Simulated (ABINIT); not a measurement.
**Positron calculation of In$_{3}$As (part 1 of 2)**

System: In$_{3}$As (P1, 4 atoms in the cell).
Method: Kohn-Sham DFT of a periodic cell, PBE, JTH PAW PBE v2.0 sp, no spin polarisation (ABINIT 10.8.3).

The structure derives from a Materials Project entry.

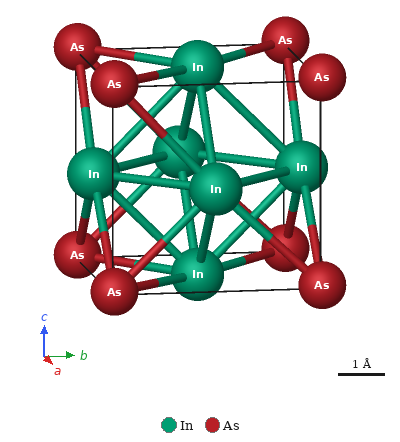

*The input geometry (ball-and-stick view of the cell of the calculation, seen slightly off an axis). An atom can appear more than once, as a periodic image.*

### Input file
```
ndtset 2

pp_dirpath "./"
pseudos "In.GGA_PBE-JTH_sp.xml, As.GGA_PBE-JTH_sp.xml"

acell 8.8281976316 8.8281976316 8.8281976316
rprim
     1.0000000000     0.0000000000     0.0000000000
     0.0000000000     1.0000000000     0.0000000000
     0.0000000000     0.0000000000     1.0000000000
ntypat 2
znucl 49 33
natom 4
typat 1 1 1 2
chkprim 0
chksymtnons 0
tolsym 1.0e-6
xred
   0.9952535300   0.4979299900   0.4938664600
   0.4952535300   0.9979299900   0.4938664600
   0.4952535300   0.4979299900   0.9938664600
   0.0142394000   0.0062100300   0.0184006100

ecut 22.0
pawecutdg 44.0

ixc 11

nstep 80

iomode 3
prteig 0
prtebands 0
prtwf 0

kptopt1 1
ngkpt1 4 4 4
nshiftk1 1
shiftk1 0.0 0.0 0.0
nband1 11
occopt1 6
tsmear1 0.136 eV
tolvrs1 1.0e-10
prtden1 1

positron2 1
ixcpositron2 31
getden2 1
kptopt2 0
nkpt2 1
kpt2 0.0 0.0 0.0
nband2 1
occopt2 2
occ2 1.0
posocc2 1.0
toldfe2 1.0e-7
nline2 10
nnsclo2 2
optforces2 0
optstress2 0
prtden2 0
```

Command:
```bash
abinit run.abi > log 2>&1
```

### Log
```
.Version 10.8.3 of ABINIT
 DATASET    1 : space group P1 (#  1); Bravais aP (primitive triclinic)
================================================================================
 Values of the parameters that define the memory need for DATASET  1.
     intxc =       0    ionmov =       0      iscf =      17    lmnmax =      13
     lnmax =       5     mgfft =      40  mpssoang =       3    mqgrid =    3001
     natom =       4  nloc_mem =       2    nspden =       1   nspinor =       1
    nsppol =       1      nsym =       1    n1xccc =       1    ntypat =       2
    occopt =       6   xclevel =       2
       mpw =        3415          nfft =       64000          nkpt =          36
 PAW method is used; the additional fine FFT grid is defined by:
   mgfftf=        54    nfftf =    157464
================================================================================
================================================================================

 DATASET    2 : space group P1 (#  1); Bravais aP (primitive triclinic)
================================================================================
 Values of the parameters that define the memory need for DATASET  2.
     intxc =       0    ionmov =       0      iscf =      17    lmnmax =      13
     lnmax =       5     mgfft =      40  mpssoang =       3    mqgrid =    3001
     natom =       4  nloc_mem =       2    nspden =       1   nspinor =       1
    nsppol =       1      nsym =       1    n1xccc =       1    ntypat =       2
    occopt =       2   xclevel =       2
       mpw =        1704          nfft =       64000          nkpt =           1
 PAW method is used; the additional fine FFT grid is defined by:
   mgfftf=        54    nfftf =    157464
================================================================================
================================================================================

--------------------------------------------------------------------------------
------------- Echo of variables that govern the present computation ------------
--------------------------------------------------------------------------------
 -outvars: echo values of preprocessed input variables --------
            acell      8.8281976316E+00  8.8281976316E+00  8.8281976316E+00 Bohr
              amu      1.14820000E+02  7.49215900E+01
          chkprim           0
      chksymtnons           0
             ecut      2.20000000E+01 Hartree
           getden1          0
           getden2          1
              ixc          11
      ixcpositron1          1
      ixcpositron2         31
           jdtset        1    2
           kptopt1          1
           kptopt2          0
         kptrlatt        4    0    0      0    4    0      0    0    4
          kptrlen1     3.53127905E+01
          kptrlen2     3.00000000E+01
            natom           4
            nband1         11
            nband2          1
           ndtset           2
            ngfft          40      40      40
          ngfftdg          54      54      54
             nkpt1         36
             nkpt2          1
            nline1          4
            nline2         10
           nnsclo1          0
           nnsclo2          2
            nstep          80
             nsym           1
           ntypat           2
           occopt1          6
           occopt2          2
        optforces1          2
        optforces2          0
        optstress1          1
        optstress2          0
        pawecutdg      4.40000000E+01 Hartree
         positron1          0
         positron2          1
           prtden1          1
           prtden2          0
        prtebands           0
           prteig           0
            prtwf           0
           shiftk1     0.00000000E+00  0.00000000E+00  0.00000000E+00
           shiftk2     5.00000000E-01  5.00000000E-01  5.00000000E-01
          spgroup           1
           toldfe1     0.00000000E+00 Hartree
           toldfe2     1.00000000E-07 Hartree
           tolsym      1.00000000E-06
           tolvrs1     1.00000000E-10
           tolvrs2     0.00000000E+00
           tsmear1     4.99790782E-03 Hartree
           tsmear2     1.00000000E-02 Hartree
            typat      1  1  1  2
           useylm           1
           xangst      4.6495070031E+00  2.3261700720E+00  2.3071865561E+00
                       2.3136665047E+00  4.6620105704E+00  2.3071865561E+00
                       2.3136665047E+00  2.3261700720E+00  4.6430270546E+00
                       6.6521934386E-02  2.9011279141E-02  8.5961780067E-02
            xcart      8.7862948564E+00  4.3958243584E+00  4.3599507125E+00
                       4.3721960406E+00  8.8099231742E+00  4.3599507125E+00
                       4.3721960406E+00  4.3958243584E+00  8.7740495283E+00
                       1.2570823736E-01  5.4823372138E-02  1.6244422162E-01
             xred      9.9525353000E-01  4.9792999000E-01  4.9386646000E-01
                       4.9525353000E-01  9.9792999000E-01  4.9386646000E-01
                       4.9525353000E-01  4.9792999000E-01  9.9386646000E-01
                       1.4239400000E-02  6.2100300000E-03  1.8400610000E-02
            znucl       49.00000   33.00000

================================================================================

 chkinp: Checking input parameters for consistency, jdtset=   1.

 chkinp: Checking input parameters for consistency, jdtset=   2.

================================================================================
== DATASET  1 ==================================================================

--- !DatasetInfo
iteration_state: {dtset: 1, }
dimensions: {natom: 4, nkpt: 36, mband: 11, nsppol: 1, nspinor: 1, nspden: 1, mpw: 3415, }
cutoff_energies: {ecut:  22.0, pawecutdg:  44.0, }
electrons: {nelect:   1.40000000E+01, charge:   0.00000000E+00, occopt:   6.00000000E+00, tsmear:   4.99790782E-03, }
meta: {optdriver: 0, ionmov: 0, optcell: 0, iscf: 17, paral_kgb: 0, }
...

 Exchange-correlation functional for the present dataset will be:
  GGA: Perdew-Burke-Ernzerhof functional - ixc=11
  J.P.Perdew, K.Burke, M.Ernzerhof, PRL 77, 3865 (1996)

 Real(R)+Recip(G) space primitive vectors, cartesian coordinates (Bohr,Bohr^-1):
 R(1)=  8.8281976  0.0000000  0.0000000  G(1)=  0.1132734  0.0000000  0.0000000
 R(2)=  0.0000000  8.8281976  0.0000000  G(2)=  0.0000000  0.1132734  0.0000000
 R(3)=  0.0000000  0.0000000  8.8281976  G(3)=  0.0000000  0.0000000  0.1132734
 Unit cell volume ucvol=  6.8804389E+02 bohr^3
 Angles (23,13,12)=  9.00000000E+01  9.00000000E+01  9.00000000E+01 degrees

 Coarse grid specifications (used for wave-functions):

 getcut: wavevector=  0.0000  0.0000  0.0000  ngfft=  40  40  40
         ecut(hartree)=     22.000   => boxcut(ratio)=   2.14591

 Fine grid specifications (used for densities):

 getcut: wavevector=  0.0000  0.0000  0.0000  ngfft=  54  54  54
         ecut(hartree)=     44.000   => boxcut(ratio)=   2.04847

--- Pseudopotential description ------------------------------------------------
- pspini: atom type   1  psp file is ./In.GGA_PBE-JTH_sp.xml
 Pseudopotential format is: paw10
 basis_size (lnmax)=  5 (lmn_size= 13), orbitals=   0   0   1   1   2
 Spheres core radius: rc_sph= 2.90115454
 Shapefunction is SIN type: shapef(r)=[sin(pi*r/rshp)/(pi*r/rshp)]**2
 Radius for shape functions =  2.20905649
 Compensation charge density is not taken into account in XC energy/potential

- pspini: atom type   2  psp file is ./As.GGA_PBE-JTH_sp.xml
 Pseudopotential format is: paw10
 basis_size (lnmax)=  4 (lmn_size=  8), orbitals=   0   0   1   1
 Spheres core radius: rc_sph= 2.10391912
 Shapefunction is BESSEL type: shapef(r,l)=aa(1,l)*jl(q(1,l)*r)+aa(2,l)*jl(q(2,l)*r)
 Radius for shape functions =  1.80731519
 Compensation charge density is not taken into account in XC energy/potential

   1.69816406E+03                                ecore*ucvol(ha*bohr**3)
--------------------------------------------------------------------------------

================================================================================

--- !BeginCycle
iteration_state: {dtset: 1, }
solver: {iscf: 17, nstep: 80, nline: 4, wfoptalg: 10, }
tolerances: {tolvrs: 1.00E-10, }
...

     iter   Etot(hartree)      deltaE(h)  residm     nres2
 ETOT  1  -12.545069868052    -1.255E+01 4.195E-02 8.233E-01
 ETOT  2  -12.626863871442    -8.179E-02 3.530E-03 7.572E-02
 ETOT  3  -12.626429863268     4.340E-04 1.499E-03 1.414E-02
 ETOT  4  -12.626348945038     8.092E-05 2.376E-04 3.076E-04
 ETOT  5  -12.626347465135     1.480E-06 1.871E-04 1.021E-05
 ETOT  6  -12.626347431508     3.363E-08 9.511E-05 1.251E-06
 ETOT  7  -12.626347434632    -3.124E-09 1.690E-05 1.962E-07
 ETOT  8  -12.626347434820    -1.879E-10 1.641E-05 1.307E-08
 ETOT  9  -12.626347434771     4.857E-11 8.979E-06 2.261E-09
 ETOT 10  -12.626347434764     7.180E-12 4.898E-06 1.327E-10
 ETOT 11  -12.626347434764     4.263E-13 1.003E-05 1.249E-11

 At SCF step   11       nres2   =  1.25E-11 < tolvrs=  1.00E-10 =>converged.

 Cartesian components of stress tensor (hartree/bohr^3)
  sigma(1 1)= -3.36637730E-06  sigma(3 2)=  5.74735317E-07
  sigma(2 2)= -2.97475343E-06  sigma(3 1)=  1.49882560E-06
  sigma(3 3)= -3.17776947E-06  sigma(2 1)=  3.98905004E-07

--- !ResultsGS
iteration_state: {dtset: 1, }
comment   : Summary of ground state results
lattice_vectors:
- [  8.8281976,   0.0000000,   0.0000000, ]
- [  0.0000000,   8.8281976,   0.0000000, ]
- [  0.0000000,   0.0000000,   8.8281976, ]
lattice_lengths: [   8.82820,    8.82820,    8.82820, ]
lattice_angles: [ 90.000,  90.000,  90.000, ] # degrees, (23, 13, 12)
lattice_volume:   6.8804389E+02
convergence: {deltae:  4.263E-13, res2:  1.249E-11, residm:  1.003E-05, diffor: null, }
etotal    :  -1.26263474E+01
entropy   :   0.00000000E+00
fermie    :   2.38383000E-02
cartesian_stress_tensor: # hartree/bohr^3
- [ -3.36637730E-06,   3.98905004E-07,   1.49882560E-06, ]
- [  3.98905004E-07,  -2.97475343E-06,   5.74735317E-07, ]
- [  1.49882560E-06,   5.74735317E-07,  -3.17776947E-06, ]
pressure_GPa:   9.3352E-02
xred      :
- [  9.9525E-01,   4.9793E-01,   4.9387E-01, In]
- [  4.9525E-01,   9.9793E-01,   4.9387E-01, In]
- [  4.9525E-01,   4.9793E-01,   9.9387E-01, In]
- [  1.4239E-02,   6.2100E-03,   1.8401E-02, As]
cartesian_forces: # hartree/bohr
- [ -9.45707242E-04,   8.51836371E-05,   1.82232600E-04, ]
- [  2.88741321E-04,  -3.75678294E-04,   3.43264715E-04, ]
- [  8.51724188E-05,   5.06429915E-05,  -1.28944544E-03, ]
- [  5.71793502E-04,   2.39851666E-04,   7.63948122E-04, ]
force_length_stats: {min:   5.85095202E-04, max:   1.29324730E-03, mean:   9.57281116E-04, }
...

 Integrated electronic density in atomic spheres:
 ------------------------------------------------
 Atom  Sphere_radius  Integrated_density
    1        2.90115          1.93184279
    2        2.90115          1.93371921
    3        2.90115          1.93033089
    4        2.10392          2.55112483

================================================================================

 ----iterations are completed or convergence reached----

 Mean square residual over all n,k,spin=   39.114E-09; max=  10.027E-06
 reduced coordinates (array xred) for    4 atoms
       0.995253530000      0.497929990000      0.493866460000
       0.495253530000      0.997929990000      0.493866460000
       0.495253530000      0.497929990000      0.993866460000
       0.014239400000      0.006210030000      0.018400610000
 rms dE/dt=  5.0443E-03; max dE/dt=  1.1371E-02; dE/dt below (all hartree)
    1       0.008352629310     -0.000780245649     -0.001621480089
    2      -0.002545326573      0.003288334563     -0.003043103426
    3      -0.000748180071     -0.000475314003      0.011370784456
    4      -0.005044167165     -0.002145685572     -0.006756979683
```

The ABINIT run behind this (4 atoms in its input) took 55 s of wall time on one thread of AMD EPYC 7R43 (Zen 3). The host was shared with other jobs.
